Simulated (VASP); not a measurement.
# MnS: structure and properties in VASP, part 2 of 3

What structure and properties does r2SCAN give MnS, and how near are they to the measured ones? The start is a cell from a database of measured crystal structures.

VASP 6.6.1, plane waves and PAW; the level of theory is named at each step.

Still holding for the runs below: The cell holds one magnetic atom, so no antiferromagnetic order fits into it. Experiment finds antiferromagnetic order in this phase (below 150 K, arxiv:1108.4537), so this ferromagnetic run describes another state. The k-mesh is coarse for a metal.

So far, moment of the cell, from the last line of the log (μB): step 2 (relaxing cell and atoms (r2SCAN)) 4.97.

The database entry behind the starting cell differs from later determinations by our own check (an axis about 0.2 % short against later determinations), so it need not match the best structure at ambient conditions.

## (3) Density, ELF and potential (r2SCAN)

Level of this step: r2SCAN, spin-polarised from a ferromagnetic start (one magnetic atom a cell); plane waves and PAW (Mn_pv, S) (VASP).

The relaxed cell gets a fresh self-consistent run, on a basis set for its own volume, to fix the density and to check the remaining stress.

Input file INCAR:

```
SYSTEM = MnS
PREC = Accurate
ENCUT = 400
EDIFF = 1E-06
NELM = 100
ISMEAR = 0
SIGMA = 0.05
LREAL = .FALSE.
ALGO = Normal
METAGGA = R2SCAN
LASPH = .TRUE.
NBANDS = 16
ISPIN = 2
MAGMOM = 4 0
LMAXMIX = 4
LORBIT = 11
LWAVE = .FALSE.
LCHARG = .TRUE.
ISIF = 2
LELF = .TRUE.
LVHAR = .TRUE.
```

Input file POSCAR:

```
MnS
1.0
    0.0000000000      2.6026165196      2.6026165196
    2.6026165196      0.0000000000      2.6026165196
    2.6026165196      2.6026165196      0.0000000000
Mn S
1 1
Direct
    0.0000000000      0.0000000000      0.0000000000
    0.5000000000      0.5000000000      0.5000000000
```

Input file KPOINTS:

```
Automatic mesh
0
Gamma
7 7 7
0 0 0
```

The projector-augmented-wave data sets are Mn_pv and S (PBE family, release 64).

Started as:

```sh
$ mpirun -np 2 vasp_std
```

What it wrote:

```text
[banner, memory and clock lines left out]
running    2 mpi-ranks, on    1 nodes
 distrk:  each k-point on    2 cores,    1 groups
 distr:  one band on    1 cores,    2 groups

 POSCAR found type information on POSCAR MnS
 POSCAR found :  2 types and       2 ions
 [... a notice as in an earlier step ...]

 LDA part: xc-table for (None), standard interpolation
 POSCAR, INCAR and KPOINTS ok, starting setup
 FFT: planning ... GRIDC
 FFT: planning ... GRID_SOFT
 FFT: planning ... GRID
 WAVECAR not read
 entering main loop
       N       E                     dE             d eps       ncg     rms          rms(c)
DAV:   1     0.113874304910E+03    0.11387E+03   -0.95288E+03  1304   0.104E+03
DAV:   2    -0.236271742956E+02   -0.13750E+03   -0.13120E+03  1440   0.300E+02
DAV:   3    -0.290666596043E+02   -0.54395E+01   -0.54194E+01  1568   0.674E+01
DAV:   4    -0.291303617394E+02   -0.63702E-01   -0.63697E-01  1464   0.753E+00
DAV:   5    -0.291317260489E+02   -0.13643E-02   -0.13643E-02  1560   0.110E+00    0.120E+01
DAV:   6    -0.247505416469E+02    0.43812E+01   -0.12490E+01  1296   0.433E+01    0.147E+01
DAV:   7    -0.248815811400E+02   -0.13104E+00   -0.93116E-01  1280   0.102E+01    0.831E+00
DAV:   8    -0.248722129921E+02    0.93681E-02   -0.13154E-01  1328   0.496E+00    0.466E+00
DAV:   9    -0.248764221418E+02   -0.42091E-02   -0.75848E-02  1400   0.325E+00    0.868E-01
DAV:  10    -0.248752799608E+02    0.11422E-02   -0.19468E-02  1336   0.180E+00    0.262E-01
DAV:  11    -0.248756325836E+02   -0.35262E-03   -0.10600E-03  1312   0.320E-01    0.151E-01
DAV:  12    -0.248756766451E+02   -0.44061E-04   -0.11973E-04  1480   0.150E-01    0.735E-02
DAV:  13    -0.248757019094E+02   -0.25264E-04   -0.19663E-05  1480   0.493E-02    0.485E-02
DAV:  14    -0.248757191284E+02   -0.17219E-04   -0.67349E-06  1408   0.276E-02    0.144E-02
DAV:  15    -0.248757214153E+02   -0.22869E-05   -0.31054E-06  1336   0.146E-02    0.614E-03
DAV:  16    -0.248757235822E+02   -0.21669E-05   -0.40354E-07   640   0.486E-03    0.152E-03
DAV:  17    -0.248757234378E+02    0.14441E-06   -0.30314E-08   640   0.178E-03
   1 F= -.24875723E+02 E0= -.24875242E+02  d E =-.962060E-03  mag=     4.9651
```

Wall time 92 s (2 MPI ranks of AMD EPYC 7R43, shared host); peak memory 0.2 GiB; 3 min of CPU time.

OUTCAR, selected parts (step 3):

```text
  LATTYP: Found a face centered cubic cell.
 ALAT       =     5.2052330392

The static configuration has the point symmetry O_h .

 Found     20 irreducible k-points:

   ENCUT  =  400.0 eV  29.40 Ry    5.42 a.u.   6.00  6.00  6.00*2*pi/ulx,y,z

   NELECT =      19.0000    total number of electrons

 E-fermi :   6.6501

 spin component 1
 k-point     1 :       0.0000    0.0000    0.0000
  band No.  band energies     occupation
    ...
      8       2.6935      1.00000
      9       2.6935      1.00000
     10       4.6110      1.00000
     11       4.6111      1.00000
     12       4.6111      1.00000
     13       8.7836      0.00000
     14      15.4944      0.00000
     15      15.4944      0.00000
     16      15.4944      0.00000

 k-point     2 :       0.1429    0.0000    0.0000
  band No.  band energies     occupation
    ...
      8       2.7120      1.00000
      9       2.7120      1.00000
     10       3.8158      1.00000
     11       5.1288      1.00000
     12       5.1288      1.00000
     13       9.8923      0.00000
     14      14.2364      0.00000
     15      15.2758      0.00000
     16      15.2758      0.00000

 k-point     3 :       0.2857    0.0000    0.0000
  band No.  band energies     occupation
    ...
      8       2.9032      1.00000
      9       2.9032      1.00000
     10       3.4693      1.00000
     11       5.9912      1.00000
     12       5.9913      1.00000
     13      10.5225      0.00000
     14      13.6903      0.00000
     15      13.6904      0.00000
     16      14.1941      0.00000

 k-point     4 :       0.4286    0.0000    0.0000
  band No.  band energies     occupation
    ...
      8       3.0659      1.00000
      9       3.0660      1.00000
     10       3.5176      1.00000
     11       6.6114      0.86277
     12       6.6115      0.86260
     13       9.9119      0.00000
     14      12.4893      0.00000
     15      12.4893      0.00000
     16      15.4440      0.00000

  Total        0.0107283      0.0107283      0.0107283      0.0000000      0.0000000      0.0000000
  in kB        0.4875058      0.4875058      0.4875058      0.0000000      0.0000000      0.0000000
  external PRESSURE =       0.4875058 kB  Pullay stress =       0.0000000 kB

  energy-cutoff  :      400.00
  volume of cell :       35.26
      direct lattice vectors                 reciprocal lattice vectors
     0.000000000  2.602616520  2.602616520    -0.192114357  0.192114357  0.192114357
     2.602616520  0.000000000  2.602616520     0.192114357 -0.192114357  0.192114357
     2.602616520  2.602616520  0.000000000     0.192114357  0.192114357 -0.192114357

 POSITION                                       TOTAL-FORCE (eV/Angst)
 -----------------------------------------------------------------------------------
      0.00000      0.00000      0.00000         0.000000      0.000000      0.000000
      2.60262      2.60262      2.60262         0.000000      0.000000      0.000000
 -----------------------------------------------------------------------------------
    total drift:                                0.000000     -0.000000     -0.000000

  FREE ENERGIE OF THE ION-ELECTRON SYSTEM (eV)
  ---------------------------------------------------
  free  energy   TOTEN  =       -24.8757234378 eV

  energy  without entropy=      -24.8747613773  energy(sigma->0) =      -24.87524241

[... 8 parts as in an earlier step ...]

[... 8 further parts left out ...]
```

With spin, VASP writes an ELF for each channel.

Numbers from this step:

| Item | Value |
| --- | --- |
| SCF cycles | 17 |
| pressure | 0.04875 GPa |

Valence electrons inside each PAW sphere by angular momentum. Sphere charges, by row:

```tsv
atom	s (e)	p (e)	d (e)	tot (e)
Mn1	0.22	6.162	4.899	11.28
S2	1.31	2.477	0	3.787
```

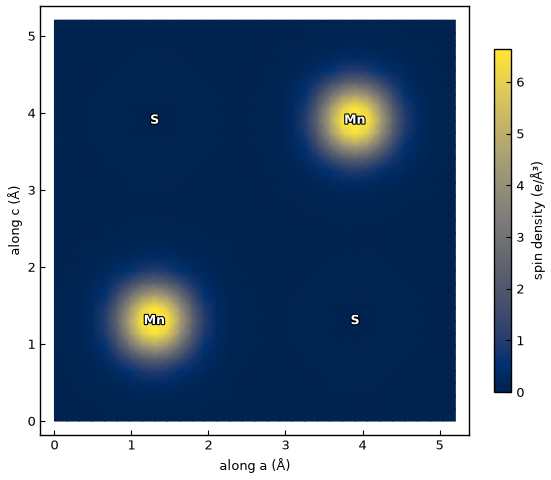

Spin density in the ac plane of the conventional cell at fractional y = 0.000, with atoms of Mn and S within 0.2 Å of it. The map starts off the cell's origin, so that atoms lie inside it.

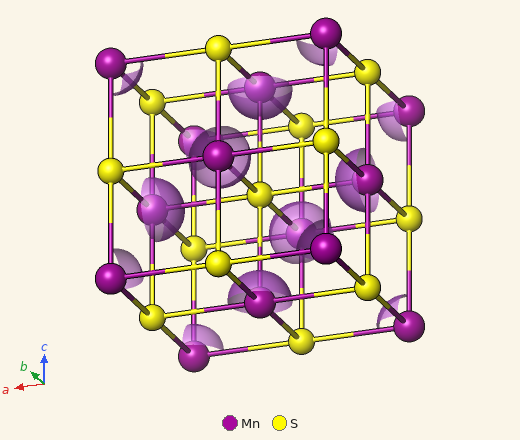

Surface of spin density = 0.61 e/Å³, which holds about 70 % of the integral of its size.

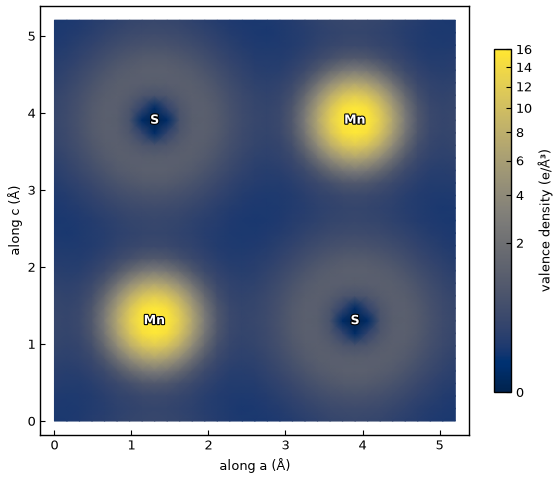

Valence density in the ac plane of the conventional cell at fractional y = 0.000, with atoms of Mn and S within 0.2 Å of it. It is the smooth field of the valence electrons, not physical close to the nuclei. The map starts off the cell's origin, so that atoms lie inside it. The colour scale is stretched toward low values.

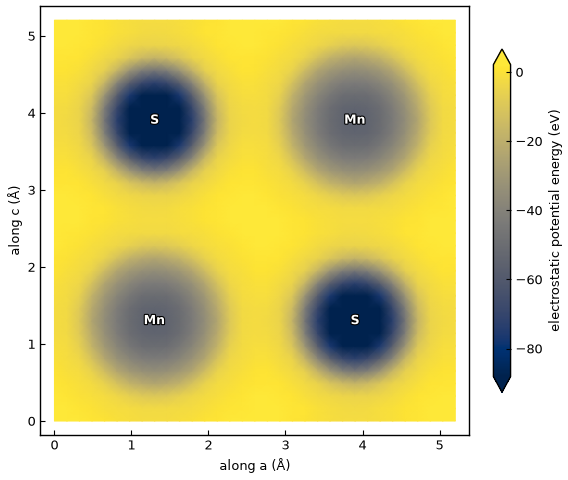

Electrostatic potential energy in the ac plane of the conventional cell at fractional y = 0.000, with atoms of Mn and S within 0.2 Å of it. With pseudopotentials it is smooth inside the atoms' cores, unlike the true potential. The map starts off the cell's origin, so that atoms lie inside it.

In this run the pressure is 0.05 GPa, small enough to go on.

## (4) Band structure (r2SCAN)

This step: r2SCAN, spin-polarised from a ferromagnetic start; plane waves and PAW (Mn_pv, S) (VASP 6.6.1).

The mesh alone shows little of the dispersion and can miss band extrema, so KPOINTS_OPT adds a path through the symmetry points after the self-consistent cycle.

Input file INCAR:

```
SYSTEM = MnS
PREC = Accurate
ENCUT = 400
EDIFF = 1E-06
NELM = 100
ISMEAR = 0
SIGMA = 0.05
LREAL = .FALSE.
ALGO = Normal
METAGGA = R2SCAN
LASPH = .TRUE.
NBANDS = 22
ISPIN = 2
MAGMOM = 4.488 0.135
LMAXMIX = 4
LORBIT = 11
LWAVE = .FALSE.
LCHARG = .FALSE.
KPAR = 2
```

POSCAR is that of step 3.

KPOINTS is that of step 3.

Input file KPOINTS_OPT:

```
Line mode
16
Line-mode
Reciprocal
  0.00000000   0.00000000   0.00000000 GAMMA
  0.50000000   0.00000000   0.50000000 X

  0.50000000   0.00000000   0.50000000 X
  0.50000000   0.25000000   0.75000000 W

  0.50000000   0.25000000   0.75000000 W
  0.37500000   0.37500000   0.75000000 K

  0.37500000   0.37500000   0.75000000 K
  0.00000000   0.00000000   0.00000000 GAMMA

  0.00000000   0.00000000   0.00000000 GAMMA
  0.50000000   0.50000000   0.50000000 L

  0.50000000   0.50000000   0.50000000 L
  0.62500000   0.25000000   0.62500000 U

  0.62500000   0.25000000   0.62500000 U
  0.50000000   0.25000000   0.75000000 W

  0.50000000   0.25000000   0.75000000 W
  0.50000000   0.50000000   0.50000000 L

  0.50000000   0.50000000   0.50000000 L
  0.37500000   0.37500000   0.75000000 K

  0.62500000   0.25000000   0.62500000 U
  0.50000000   0.00000000   0.50000000 X
```

Started as:

```sh
$ mpirun -np 2 vasp_std
```

What it wrote:

```text
[banner, memory and clock lines left out]
running    2 mpi-ranks, on    1 nodes
 distrk:  each k-point on    1 cores,    2 groups
 distr:  one band on    1 cores,    1 groups

 POSCAR found type information on POSCAR MnS
 POSCAR found :  2 types and       2 ions
 [... a notice as in an earlier step ...]

 LDA part: xc-table for (None), standard interpolation
 POSCAR, INCAR and KPOINTS ok, starting setup
 FFT: planning ... GRIDC
 FFT: planning ... GRID_SOFT
 FFT: planning ... GRID
 WAVECAR not read
 entering main loop
       N       E                     dE             d eps       ncg     rms          rms(c)
DAV:   1     0.133609280232E+03    0.13361E+03   -0.88535E+03  1776   0.763E+02
DAV:   2    -0.216819552820E+02   -0.15529E+03   -0.14579E+03  1916   0.250E+02
DAV:   3    -0.291034235939E+02   -0.74215E+01   -0.73580E+01  2060   0.603E+01
DAV:   4    -0.291792776561E+02   -0.75854E-01   -0.75829E-01  1952   0.631E+00
DAV:   5    -0.291804041863E+02   -0.11265E-02   -0.11265E-02  2054   0.775E-01    0.116E+01
DAV:   6    -0.247066039281E+02    0.44738E+01   -0.73307E+00  1886   0.300E+01    0.141E+01
DAV:   7    -0.248768645120E+02   -0.17026E+00   -0.62313E-01  1988   0.636E+00    0.813E+00
DAV:   8    -0.248716866089E+02    0.51779E-02   -0.98654E-02  2012   0.343E+00    0.450E+00
DAV:   9    -0.248755068870E+02   -0.38203E-02   -0.51300E-02  2042   0.205E+00    0.871E-01
DAV:  10    -0.248753504136E+02    0.15647E-03   -0.10843E-02  1904   0.108E+00    0.279E-01
DAV:  11    -0.248756272516E+02   -0.27684E-03   -0.87749E-04  2026   0.234E-01    0.155E-01
DAV:  12    -0.248756798254E+02   -0.52574E-04   -0.87610E-05  1910   0.113E-01    0.843E-02
DAV:  13    -0.248756982027E+02   -0.18377E-04   -0.10811E-05  2134   0.324E-02    0.591E-02
DAV:  14    -0.248757216188E+02   -0.23416E-04   -0.10635E-05  1918   0.362E-02    0.140E-02
DAV:  15    -0.248757225554E+02   -0.93655E-06   -0.22800E-06  1992   0.101E-02
   1 F= -.24875723E+02 E0= -.24875242E+02  d E =-.962057E-03  mag=     4.9651
 Start KPOINTS_OPT (optional k-point list driver)
k-point batch [1-20\160]
       N       E                     dE             ncg
DAV:   1    -0.155903348379E+04   -0.92127E+04     1774
DAV:   2    -0.458790240136E+04   -0.30289E+04     1898
DAV:   3    -0.472070432714E+04   -0.13280E+03     2070
DAV:   4    -0.472214876110E+04   -0.14444E+01     1936
DAV:   5    -0.472217360159E+04   -0.24840E-01     2014
DAV:   6    -0.472217430128E+04   -0.69969E-03     2114
DAV:   7    -0.472217432316E+04   -0.21881E-04     2016
DAV:   8    -0.472217432384E+04   -0.67906E-06     1238
[...]
k-point batch [141-160\160]
       N       E                     dE             ncg
DAV:   1    -0.169680940357E+04   -0.14455E+05     1774
DAV:   2    -0.463859986665E+04   -0.29418E+04     1798
DAV:   3    -0.476987828495E+04   -0.13128E+03     2200
DAV:   4    -0.477133209030E+04   -0.14538E+01     2066
DAV:   5    -0.477135667009E+04   -0.24580E-01     2136
DAV:   6    -0.477135735252E+04   -0.68243E-03     2174
DAV:   7    -0.477135737483E+04   -0.22306E-04     2140
DAV:   8    -0.477135737551E+04   -0.68101E-06     1518
```

The job ended after 5.7 min (2 MPI ranks; peak memory 0.27 GiB; 11 min of CPU time).

Parts of OUTCAR (step 4):

```text
The static configuration has the point symmetry O_h .

 Found     20 irreducible k-points:

   k-points           NKPTS =     20   k-points in BZ     NKDIM =     20   number of bands    NBANDS=     22

   NELECT =      19.0000    total number of electrons

 E-fermi :   6.6503

 spin component 1
 k-point     1 :       0.0000    0.0000    0.0000
  band No.  band energies     occupation
    ...
      8       2.6936      1.00000
      9       2.6936      1.00000
     10       4.6113      1.00000
     11       4.6113      1.00000
     12       4.6113      1.00000
     13       8.7837      0.00000
     14      15.4945      0.00000
     15      15.4945      0.00000
     16      15.4945      0.00000
     17      17.7707      0.00000
    ...

 k-point     2 :       0.1429    0.0000    0.0000
  band No.  band energies     occupation
    ...
      8       2.7120      1.00000
      9       2.7121      1.00000
     10       3.8159      1.00000
     11       5.1290      1.00000
     12       5.1290      1.00000
     13       9.8924      0.00000
     14      14.2365      0.00000
     15      15.2759      0.00000
     16      15.2759      0.00000
     17      17.0196      0.00000
    ...

 k-point     3 :       0.2857    0.0000    0.0000
  band No.  band energies     occupation
    ...
      8       2.9033      1.00000
      9       2.9033      1.00000
     10       3.4694      1.00000
     11       5.9914      1.00000
     12       5.9915      1.00000
     13      10.5226      0.00000
     14      13.6904      0.00000
     15      13.6904      0.00000
     16      14.1943      0.00000
     17      17.6927      0.00000
    ...

 k-point     4 :       0.4286    0.0000    0.0000
  band No.  band energies     occupation
    ...
      8       3.0660      1.00000
      9       3.0660      1.00000
     10       3.5177      1.00000
     11       6.6116      0.86278
     12       6.6117      0.86261
     13       9.9120      0.00000
     14      12.4893      0.00000
     15      12.4894      0.00000
     16      15.4441      0.00000
     17      19.0686      0.00000
    ...

  Total        0.0066203      0.0066203      0.0066203      0.0000000      0.0000000      0.0000000
  in kB        0.3008349      0.3008349      0.3008349      0.0000000      0.0000000      0.0000000
  external PRESSURE =       0.3008349 kB  Pullay stress =       0.0000000 kB

 POSITION                                       TOTAL-FORCE (eV/Angst)
 -----------------------------------------------------------------------------------
      0.00000      0.00000      0.00000        -0.000000      0.000000      0.000000
      2.60262      2.60262      2.60262         0.000000     -0.000000     -0.000000
 -----------------------------------------------------------------------------------
    total drift:                                0.000000     -0.000000     -0.000000

  FREE ENERGIE OF THE ION-ELECTRON SYSTEM (eV)
  ---------------------------------------------------
  free  energy   TOTEN  =       -24.8757225554 eV

  energy  without entropy=      -24.8747604979  energy(sigma->0) =      -24.87524153

[... 9 parts as in an earlier step ...]

[... 9 further parts left out ...]
```

Numbers from this step:

| Item | Value |
| --- | --- |
| SCF cycles | 15 |
| bands | 22 |
| pressure | 0.03008 GPa |

Spin up. Electronic bands along the path, in eV, zero at the Fermi level; # counts the bands kept:

```tsv
point	#5	#6	#7	#8	#9	#10	#11	#12
Γ	-3.96	-2.04	-2.04	-2.04	2.13	8.84	8.84	8.84
X	-3.69	-3.44	-3.44	-2.92	1.00	5.56	10.86	12.63
W	-3.26	-3.26	-3.11	-2.50	4.28	7.08	7.48	7.48
K	-3.51	-3.20	-2.81	-1.80	2.68	6.47	8.94	9.34
Γ	-3.96	-2.04	-2.04	-2.04	2.13	8.84	8.84	8.84
L	-3.56	-3.12	0.05	0.05	3.15	5.67	5.67	8.98
U	-3.51	-3.20	-2.81	-1.80	2.68	6.47	8.94	9.34
W	-3.26	-3.26	-3.11	-2.50	4.28	7.08	7.48	7.48
L	-3.56	-3.12	0.05	0.05	3.15	5.67	5.67	8.98
K	-3.51	-3.20	-2.81	-1.80	2.68	6.47	8.94	9.34
jump to U	-3.51	-3.20	-2.81	-1.80	2.68	6.47	8.94	9.34
X	-3.69	-3.44	-3.44	-2.92	1.00	5.56	10.86	12.63
```

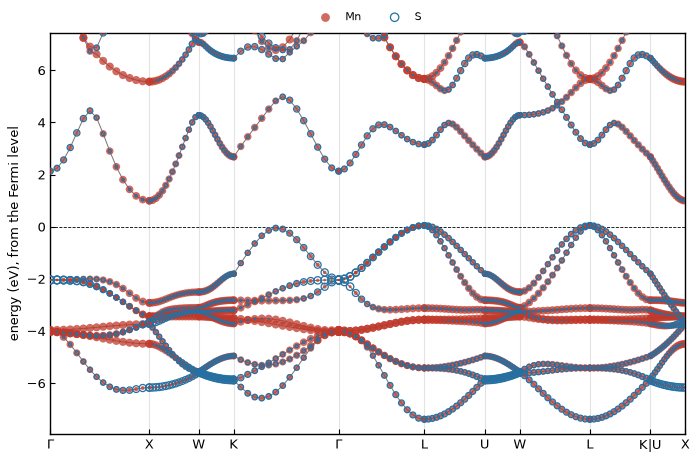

Electronic bands along the path; dots are coloured as in the legend, and their area grows with the weight.

Spin down. Electronic bands along the path, in eV, zero at the Fermi level; # counts the bands kept:

```tsv
point	#1	#2	#3	#4	#5	#6	#7
Γ	-1.71	-1.71	-1.71	1.12	1.12	1.12	1.13
X	-5.78	-3.31	-3.31	-0.16	1.63	2.45	2.54
W	-4.91	-4.91	-4.24	1.88	1.88	2.01	2.42
K	-5.34	-4.90	-3.43	1.03	2.38	2.39	2.51
Γ	-1.71	-1.71	-1.71	1.12	1.12	1.12	1.13
L	-6.56	-3.36	-3.36	2.26	2.26	2.44	3.90
U	-5.34	-4.90	-3.43	1.03	2.38	2.39	2.51
W	-4.91	-4.91	-4.24	1.88	1.88	2.01	2.42
L	-6.56	-3.36	-3.36	2.26	2.26	2.44	3.90
K	-5.34	-4.90	-3.43	1.03	2.38	2.39	2.51
jump to U	-5.34	-4.90	-3.43	1.03	2.38	2.39	2.51
X	-5.78	-3.31	-3.31	-0.16	1.63	2.45	2.54
```

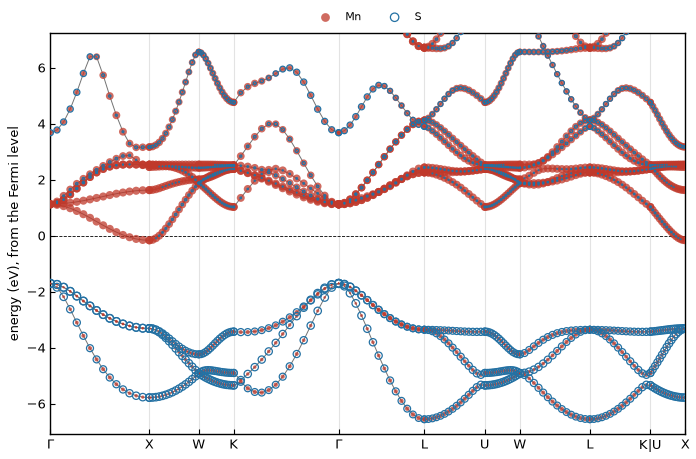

Electronic bands along the path; dots are coloured as in the legend, and their area grows with the weight.

There is no gap at this level.

Spin up: of the bands kept, 2 cross the Fermi level on this path. Spin down: of the bands kept, 1 crosses the Fermi level on this path.

[end of part 2 of 3]

[Lines on the potential files, build, host, timing and source positions are cut from VASP's logs without a mark.]

[Logs are printed without paths, hosts, clocks, repeated set-up lines and the standing remarks that a program may print on its own settings, such as how far it seeks lower states.]

[Hosts, paths, dates, database ids (printed as entryN), source tags and the programs' standing remarks are cut or masked in the printed files.]

[A measured line is paired with the nearest computed mode of its activity, which favours agreement.]

[In band tables of VASP the shares of atoms and orbitals are scaled to a sum of 1 inside the atoms' spheres.]
